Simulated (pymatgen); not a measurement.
# Simulated X-ray powder pattern of Ga

Ga is orthorhombic, space group Cmce (No. 64). The X-ray powder pattern was calculated from the crystal structure from 10° to 95° for Fe Kα radiation (1.9373 Å) (kinematic theory, neutral, spherical atoms, the atoms at rest). Lines under 0.5 % of the strongest are left out.

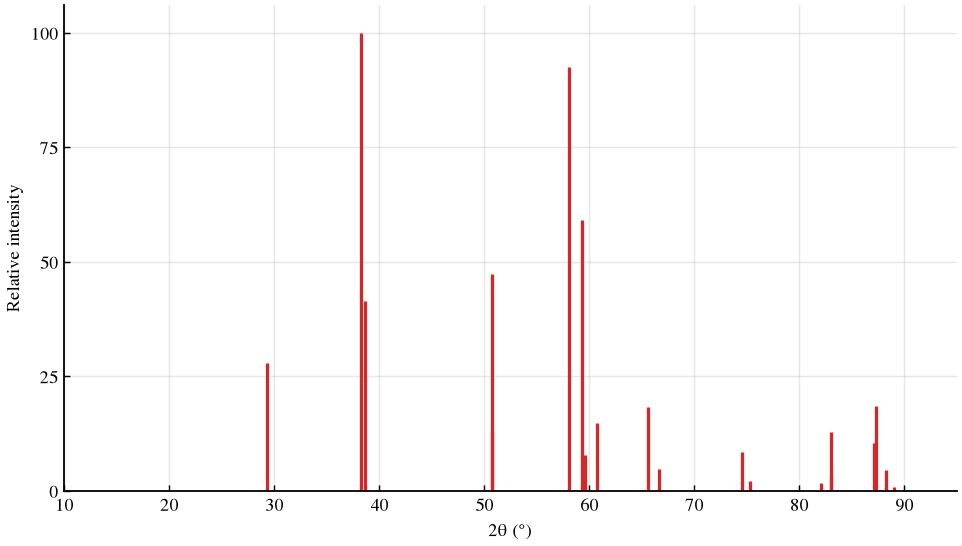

## Questions

1. What d belongs to the highest line, at 2θ = 38.32°?
2. Where would the line at 29.30° stand with Cr Kα radiation (2.291 Å)?

## Answers

1. d = λ / (2 sin θ) = 1.9373 / (2 × sin 19.160°) = 2.951 Å; the planes are (111).
2. The spacing stays at 3.830 Å, so sin θ = 2.291 / (2 × 3.830) = 0.2991 and 2θ = 34.8°.

Cost of the run (pymatgen, X-ray powder pattern, Ga): 1.9 s of wall time on 1 thread of Arm Neoverse N1, shared host.
